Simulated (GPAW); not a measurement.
## Cost against accuracy in the optics of TePb

Aim: to see which settings the spectrum of TePb depends on, and what each costs.

Calculated with GPAW 26.7.0; DFT, PBE, plane-wave PAW (GPAW data sets), scalar-relativistic, RPA, optical limit.

**1. The structure**

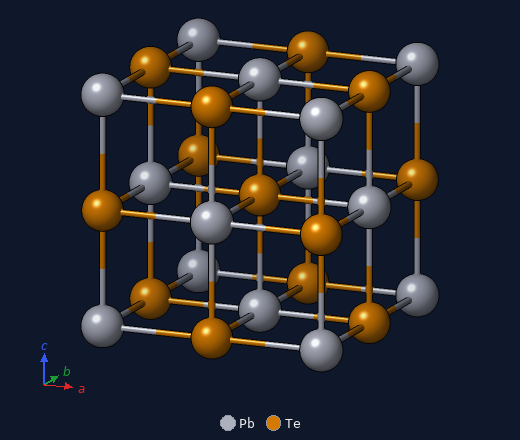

The cell as given, slightly off an axis (lead light grey, tellurium orange). This picture shows the conventional cell, with its axes. Some periodic images of atoms are drawn too.

**2. Ground state**

First the ground state: is it a metal or has it a gap?

This step: DFT, PBE, plane-wave PAW (GPAW data sets), scalar-relativistic, ground state (GPAW 26.7.0).

File gs.py:

```python
from ase import Atoms
from ase.dft.bandgap import bandgap
from gpaw import GPAW, PW, FermiDirac

atoms = Atoms(['Pb', 'Te'],
              cell=[[0.000000000000, 3.231000000000, 3.231000000000],
                    [3.231000000000, 0.000000000000, 3.231000000000],
                    [3.231000000000, 3.231000000000, 0.000000000000]],
              scaled_positions=[[0.000000000000, 0.000000000000, 0.000000000000],
                                [0.500000000000, 0.500000000000, 0.500000000000]],
              pbc=[True, True, True])
atoms.calc = GPAW(mode=PW(500), xc='PBE', kpts={'size': (6, 6, 6), 'gamma': True},
                  occupations=FermiDirac(0.05), maxiter=150, txt='gs.txt')
print('energy (eV)', atoms.get_potential_energy())
print('Fermi level (eV)', atoms.calc.get_fermi_level())
print('valence electrons', atoms.calc.get_number_of_electrons())
print('gap (eV)', bandgap(atoms.calc, output=None)[0])
print('direct gap (eV)', bandgap(atoms.calc, direct=True, output=None)[0])
atoms.calc.write('gs.gpw')
```

Launch:

```console
$ OMP_NUM_THREADS=1 python gs.py
```

Numbers of over 12 decimals in the logs are rounded to 6 here.

The log of the run:

```text
__  _  _
 | _ |_)|_||  |
 |__||  | ||/\| - 26.7.0

Versions:
  Python: 3.12.14
  ASE:    3.29.0
  Numpy:  2.5.5
  Scipy:  1.18.1
  Libxc:  7.0.0

Input parameters:
  mode=PW(ecut=500.0),
  kpts=MonkhorstPack(size=(6, 6, 6), gamma=True),
  maxiter=150,
  occupations=Occupations(name='fermi-dirac', width=0.05, fixmagmom=False),
  xc=XC(name='PBE')

Diagonalizing LCAO Hamiltonian
Converting LCAO to pw mode

[...]
|          2 |       -11.037 |     2.000 |
|          3 |       -11.037 |     2.000 |
[...]
|         11 |         9.720 |     0.000 |
|         12 |         9.720 |     0.000 |

Gap: 0.692 eV
Transition (v -> c):
  (s=0, k=15, n=9, [0.50, 0.50, 0.50]) -> (s=0, k=15, n=10, [0.50, 0.50, 0.50])
No difference between direct/indirect transitions

--- standard output ---
energy (eV) -7.794937
Fermi level (eV) 6.043580
valence electrons 20.0
gap (eV) 0.692173
direct gap (eV) 0.692173
[key lines of the parts left out:]
Converged in 8 steps
Free energy:      -7.794952
dipole moment: (-27.310990, -27.310990, -27.310990)  # |e|*Ang
```

Run time: 7.1 s. Hardware: 1 thread of Arm Neoverse V1, shared host; peak memory 0.14 GiB.

Numbers from this step:

```
energy                 : -7.795 eV
Fermi energy           : 6.044 eV
gap on the k-mesh      : 0.6922 eV
direct gap on the mesh : 0.6922 eV
electrons              : 20
```

There is a gap, 0.69 eV on this mesh (points off the mesh can give less), so no carriers' term is needed.

**3. Bands for the response**

At the fixed density, many empty bands are solved on the mesh of the response, since the spectrum sums over them.

This step: DFT, PBE, plane-wave PAW (GPAW data sets), scalar-relativistic, bands at fixed density (GPAW 26.7.0).

File nscf.py:

```python
from ase.dft.bandgap import bandgap
from gpaw import GPAW, FermiDirac

calc = GPAW('gs.gpw').fixed_density(kpts={'size': (9, 9, 9), 'gamma': True}, nbands=49, convergence={'bands': 43},
                                    occupations=FermiDirac(0.001), txt='nscf.txt')
print('gap (eV)', bandgap(calc, output=None)[0])
print('direct gap (eV)', bandgap(calc, direct=True, output=None)[0])
print('top band over the Fermi level (eV)', min(calc.get_eigenvalues(kpt=k)[42] for k in range(len(calc.get_ibz_k_points()))) - calc.get_fermi_level())
calc.write('full.gpw', mode='all')
```

Launch:

```console
$ OMP_NUM_THREADS=1 python nscf.py
```

The log of the run:

```text
Diagonalizing LCAO Hamiltonian
Converting LCAO to pw mode
convergence criteria:
- Maximum integral of absolute [eigenst]ate change: 4e-08 eV^2 / valence electron
maximum number of iterations: 150

SCF iterations
|iter     |      energy | eigst |  dens |
|iter:   1||             | +3.75 |       |
|iter:   2||             | +2.40 |       |
|iter:   3||             | +1.52 |       |
[...]
|iter:  13||             | -6.28 |       |
|iter:  14||             | -6.92 |       |
|iter:  15||             | -7.44c|       |
SCF steps: 15
  __  _  _
 | _ |_)|_||  |
 |__||  | ||/\| - 26.7.0

Versions:
  Python: 3.12.14
  ASE:    3.29.0
  Numpy:  2.5.5
  Scipy:  1.18.1
  Libxc:  7.0.0

Input parameters:
  mode=PW(ecut=500.0),
  convergence={'bands': 43},
  gpts=array([24, 24, 24]),
  kpts=MonkhorstPack(size=(9, 9, 9), gamma=True),
  maxiter=150,
  nbands=49,
  occupations=Occupations(name='fermi-dirac', width=0.001, fixmagmom=False),
  parallel={},
  xc=XC(name='PBE')

--- standard output ---
gap (eV) 0.875650
direct gap (eV) 0.875650
top band over the Fermi level (eV) 27.946041
```

The job ended after 78 s (1 thread; peak memory 0.21 GiB).

This step gave:

* gap on the k-mesh: 0.8757 eV
* direct gap on the mesh: 0.8757 eV

**4. Dielectric function, RPA**

Transitions between filled and empty bands, summed over the zone, give the optical response, so mesh, band count and broadening shape it.

The induced potential is part of this response.

This step: DFT, PBE, plane-wave PAW (GPAW data sets), scalar-relativistic, RPA, optical limit (GPAW 26.7.0).

File df.py:

```python
from gpaw.response.df import DielectricFunction

df = DielectricFunction('full.gpw', frequencies={'type': 'nonlinear', 'domega0': 0.03, 'omega2': 8},
                        ecut=60,
                        eta=0.2,
                        nbands=43,
                        txt='df.txt')
for direction in ['x']:
    df.get_dielectric_function(xc='RPA', direction=direction, filename=f'df_{direction}.csv')
```

Launch:

```console
$ OMP_NUM_THREADS=1 python df.py
```

The log of the run:

```text
Using integrator: PointIntegrator
NonLinearFrequencyDescriptor(from 0.000 to 48.339 eV, 461 points)
Nonperiodic BCs:  [False False False]
Using integrator: PointIntegrator
NonLinearFrequencyDescriptor(from 0.000 to 48.339 eV, 461 points)
Nonperiodic BCs:  [False False False]

Calculating chi0 body with:
    Ground state adapter containing:
    Number of spins: 1
    Number of kpoints: 729
    Number of irreducible kpoints: 35
    Number of completely occupied states: 10
    Number of partially occupied states: 10

    Linear response parametrization:
    q_c: [0.0, 0.0, 0.0]
[...]
Calculating chi0 optical extensions with:
    Ground state adapter containing:
    Number of spins: 1
    Number of kpoints: 729
    Number of irreducible kpoints: 35
    Number of completely occupied states: 10
    Number of partially occupied states: 10

    Linear response parametrization:
    Number of frequency points: 461
    Planewave cutoff: 60.0
    Number of bands: 43
    Number of planewaves: 65
    Broadening (eta): 0.2
Integrating chi0 head and wings.

Symmetries of q_c:
    Direct symmetries (Uq -> q): 48
    Indirect symmetries (TUq -> q): 0
In total 48 allowed symmetries.

35 groups of equivalent kpoints. 95.198903% reduction.

Integral kind: spectral function wings
```

Wall time 11 s (1 thread); peak memory 0.31 GiB.

Read-outs, printed or worked out from the files:

| Property | Result |
| --- | --- |
| electronic dielectric constant ε∞, mean over x, y and z (by symmetry where fewer were run) | 26.82 |
| centre of weight of the strongest loss peak in the window | 14.22 eV |

Sum at mesh points, not converged in k; values under the direct gap are tails of Lorentzian lines. Im ε, E ∥ x against photon energy; read off at these points:

```csv
photon energy (eV),"Im ε, E ∥ x"
0,0
1,6.46
2,53.3
3,12.3
4,4.34
5,2.17
6,2.98
7,3.66
8,2.14
9,1.58
10,1.34
11,1.05
12,0.745
13,0.505
14,0.385
15,0.339
16,0.350
17,0.327
18,0.466
19,0.400
20,0.359
21,0.398
```

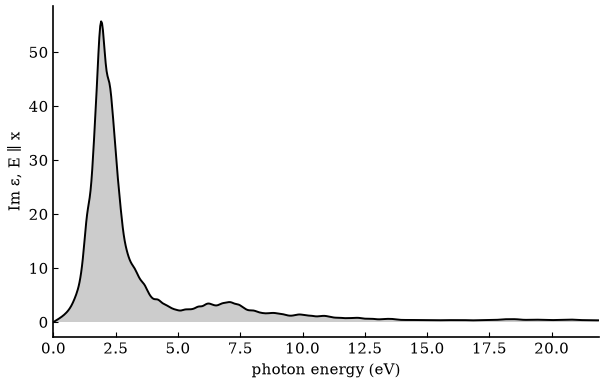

Im ε, E ∥ x, plotted against photon energy.

The Im ε, E ∥ x has its highest peak at 1.91 eV. 

**5. ALDA kernel**

The adiabatic LDA kernel adds short-range exchange and correlation to the response; in crystals it binds no excitons.

This step: DFT, PBE, plane-wave PAW (GPAW data sets), scalar-relativistic, linear-response TDDFT with the ALDA kernel, optical limit (GPAW 26.7.0).

Changes to df.py since step 4:

```diff
@@ -8,2 +8,2 @@
 for direction in ['x']:
-    df.get_dielectric_function(xc='RPA', direction=direction, filename=f'df_{direction}.csv')
+    df.get_dielectric_function(xc='ALDA', direction=direction, filename=f'df_{direction}.csv')
```

Launch:

```console
$ OMP_NUM_THREADS=1 python df.py
```

The log of the run:

```text
Using integrator: PointIntegrator
NonLinearFrequencyDescriptor(from 0.000 to 48.339 eV, 461 points)
Nonperiodic BCs:  [False False False]
Using integrator: PointIntegrator
NonLinearFrequencyDescriptor(from 0.000 to 48.339 eV, 461 points)
Nonperiodic BCs:  [False False False]

Calculating chi0 body with:
    Ground state adapter containing:
    Number of spins: 1
    Number of kpoints: 729
    Number of irreducible kpoints: 35
    Number of completely occupied states: 10
    Number of partially occupied states: 10

    Linear response parametrization:
    q_c: [0.0, 0.0, 0.0]
[...]
Calculating chi0 optical extensions with:
    Ground state adapter containing:
    Number of spins: 1
    Number of kpoints: 729
    Number of irreducible kpoints: 35
    Number of completely occupied states: 10
    Number of partially occupied states: 10

    Linear response parametrization:
    Number of frequency points: 461
    Planewave cutoff: 60.0
    Number of bands: 43
    Number of planewaves: 65
    Broadening (eta): 0.2
Integrating chi0 head and wings.

Symmetries of q_c:
    Direct symmetries (Uq -> q): 48
    Indirect symmetries (TUq -> q): 0
In total 48 allowed symmetries.

35 groups of equivalent kpoints. 95.198903% reduction.

Integral kind: spectral function wings
```

Run time: 14 s. Hardware: 1 thread; peak memory 0.88 GiB.

Read-outs, printed or worked out from the files:

```
electronic dielectric constant ε∞, mean over x, y and z (by symmetry where fewer were run) : 27.98
centre of weight of the strongest loss peak in the window                                  : 14.37 eV
```

The runs together. Table of Im ε by photon energy; read off at these points:

```csv
photon energy (eV),base run,ALDA kernel
0,0,0
1,6.46,6.91
2,53.3,55.9
3,12.3,12.0
4,4.34,4.21
5,2.17,2.22
6,2.98,3.33
7,3.66,3.99
8,2.14,2.18
9,1.58,1.62
10,1.34,1.38
11,1.05,1.03
12,0.745,0.758
13,0.505,0.508
14,0.385,0.382
15,0.339,0.341
16,0.350,0.373
17,0.327,0.338
18,0.466,0.460
19,0.400,0.388
20,0.359,0.350
21,0.398,0.380
```

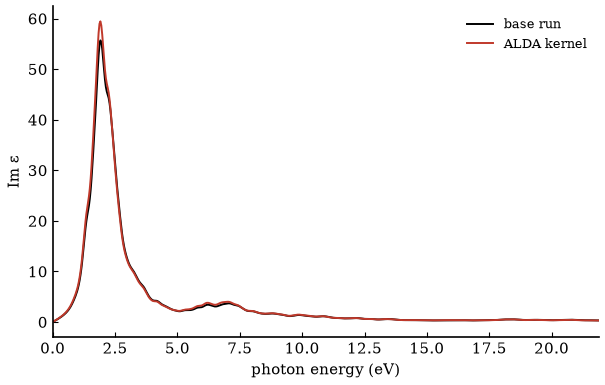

Im ε against photon energy.

ε∞ goes from 26.8 to 28.0 and the centre of weight of the strongest loss peak goes from 14.2 to 14.4 eV, at about the same cost with the bands' step included (this step alone took 14 s, against 11 s).

The Im ε (base run) has its highest peak at 1.91 eV. 

**6. Results**

| Quantity | Value |
| --- | --- |
| electronic dielectric constant ε∞, mean over x, y and z (by symmetry where fewer were run) (RPA) | 26.8 |
| centre of weight of the strongest loss peak in the window, first axis | 14.2 eV |

ε∞ moves in “ALDA kernel” (+4 %). On the mesh the gap is 0.88 eV and the least direct gap 0.88 eV. In the base spectrum excitons and phonon-assisted transitions are missing; PBE gaps are as a rule too small, which pulls the onset down and ε∞ up, while the missing spin-orbit coupling works the other way with such heavy atoms. Spin-orbit coupling is left out although heavy atoms are present. In the base run the sum runs over mesh points 0.19 Å⁻¹ apart with no interpolation, so peaks are partly noise of the mesh; over so small a direct gap single mesh points weigh heavily, so ε∞, n and their changes from run to run can be far off.

[Machine, clock and banner lines and Python warnings are left out of the logs.]

[Logs are printed without paths, hosts, clocks, repeated set-up lines and the standing remarks that a program may print on its own settings, such as how far it seeks lower states.]

[Hosts, paths, dates, database ids (printed as entryN), source tags and the programs' standing remarks are cut or masked in the printed files.]
